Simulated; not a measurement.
# SiO2: what the fields show

Input

```
crystal:
  lattice:
    - [4.6716075778, 0.0, 0.0]
    - [-2.3358037889, 4.0457308389, 0.0]
    - [0.0, 0.0, 5.422622495]
  atoms:
    - { symbol: Si, position: [0.4662493943, 0.0, 0.6666666667] }
    - { symbol: Si, position: [0.0, 0.4662493943, 0.3333333333] }
    - { symbol: Si, position: [0.5337506057, 0.5337506057, 0.0] }
    - { symbol: O, position: [0.2737061067, 0.4101938265, 0.220018525] }
    - { symbol: O, position: [0.5898061735, 0.8635122802, 0.8866851916] }
    - { symbol: O, position: [0.1364877198, 0.7262938933, 0.5533518583] }
    - { symbol: O, position: [0.4101938265, 0.2737061067, 0.779981475] }
    - { symbol: O, position: [0.8635122802, 0.5898061735, 0.1133148084] }
    - { symbol: O, position: [0.7262938933, 0.1364877198, 0.4466481417] }
basis:
  ecutwfc: 520.0
kpoints:
  mp_grid: { grid: [6, 6, 4] }
hamiltonian:
  xc: pbe
  pseudopotentials: { kind: paw, paw: { folder: soft_1 } }
  dispersion: d3bj
scf:
  occupations: { method: gaussian, width: 0.05 }
output:
  forces: true
  stress: true
  eigenvalues: true
  write_density: true
  write_potential: true
  elf: true
  volumetric_format: npy
```

Run with:

```sh
dft run input.yaml --threads 2 --pin off --max-ram 4096MiB --backend cpu --events-out ev --progress --plain --runs-dir out
```

Below, planes, directions and counts refer to the conventional cell (a = 4.67 Å, b = 4.67 Å, c = 5.42 Å, α = 90.00°, β = 90.00°, γ = 120.00°).

Space group P3₂21; changed on purpose from its base cell (engineering shear strain xy +0.0000, equal normal strain along x and y -0.0500); not relaxed (largest force 1.8 eV/Å); computed pressure about 24 GPa in this cell; PAW files of the earlier set (soft_1).

Level of theory: DFT PBE+D3(BJ), scalar-relativistic, plane waves, PAW.

In a PAW calculation such maps are meaningful between the atoms, not at the nuclei.

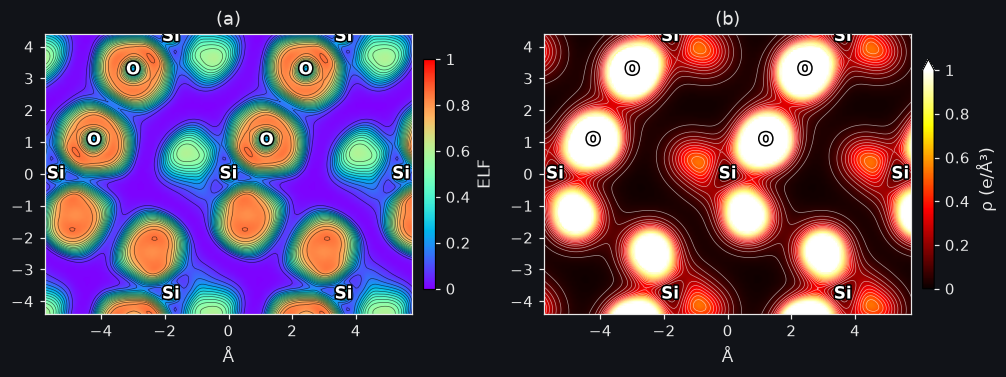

Figure 1. (a) electron localisation function; (b) valence electron density on the (110) plane of the conventional cell.

**What does the map show?**

Atoms in the plane: Si and O. Atoms just off the plane (Si, 0.9 Å away and O, 0.5 Å away) can leave unmarked features too. Between the atoms the lowest density in this plane is 0.01 e/Å³. The ELF also peaks beside O, away from the bonds: lone-pair regions.

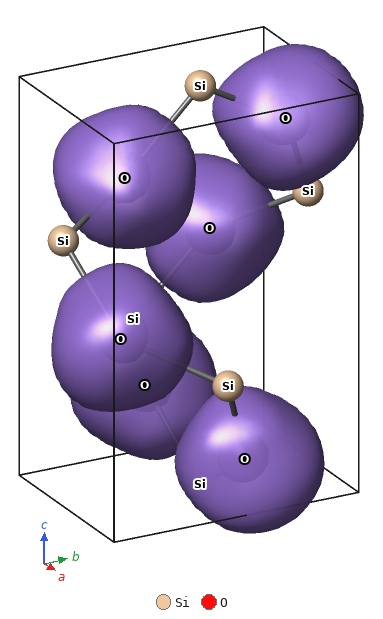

Figure 2. Isosurface of the ELF at 0.65 (purple), seen slightly off an axis. Only the valence region is drawn (cores and ρ < 0.01 e/Å³ removed). Sticks mark near contacts.

**Describe the localisation domains.**

The ELF exceeds this value in six regions on O in which the atom's valence shell and bonds are merged, counted in one cell of 9 atoms. Regions shared between cells count once. Profiles from the grid: Si–O (1.55 Å): the ELF peaks at about 0.85 between the atoms; a polar covalent bond.

**Does the calculation give a band gap?**

It is gapped, with a Kohn–Sham gap of 6.6 eV on the k-point mesh (the band edges may lie off the mesh, which would make the gap smaller).

Time and hardware: the PBE+D3(BJ) single point behind this (9 atoms in its input) took 15 s of wall time on 2 threads of Arm Neoverse N1, with a peak memory of 0.38 GiB. The host was shared, and the program was a development build.
